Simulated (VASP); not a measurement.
# ZnSe: electron bands

Stilleite (ZnSe) in the cubic space group F4̄3m, with a = 5.668 Å. The bands below were taken from a PBE calculation by VASP (a plane-wave cutoff of 350 eV and 6 × 6 × 6 k-points). Dots are the computed points. Zero is the top of the valence band.

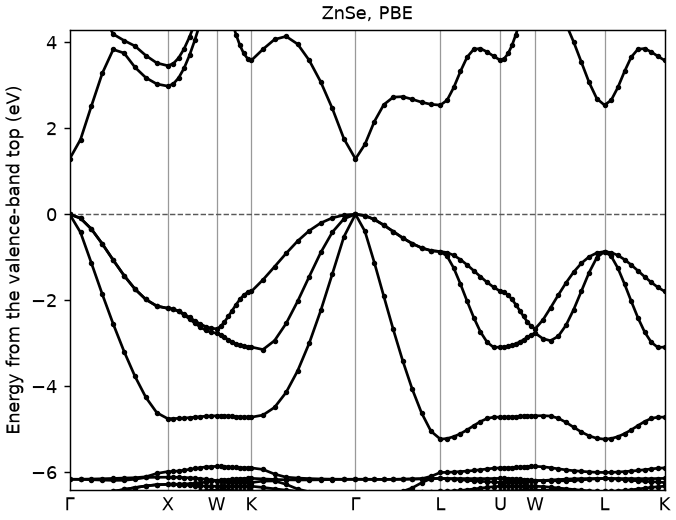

**Where on the path does the valence band peak?** At Γ.

**Where is the bottom of the conduction band?** At Γ.

**Is the gap on this path direct, and how large is it?** Direct, 1.29 eV.

Gaps from PBE tend to fall short of measured ones, often by a third or more. Spin–orbit coupling isn't included.

Run time: 3.8 s on 4 MPI ranks of Intel Xeon 6975P-C (Granite Rapids), shared host (VASP, SCF and bands, PBE, ZnSe, 2 atoms, k-mesh 6×6×6, cutoff 350 eV).
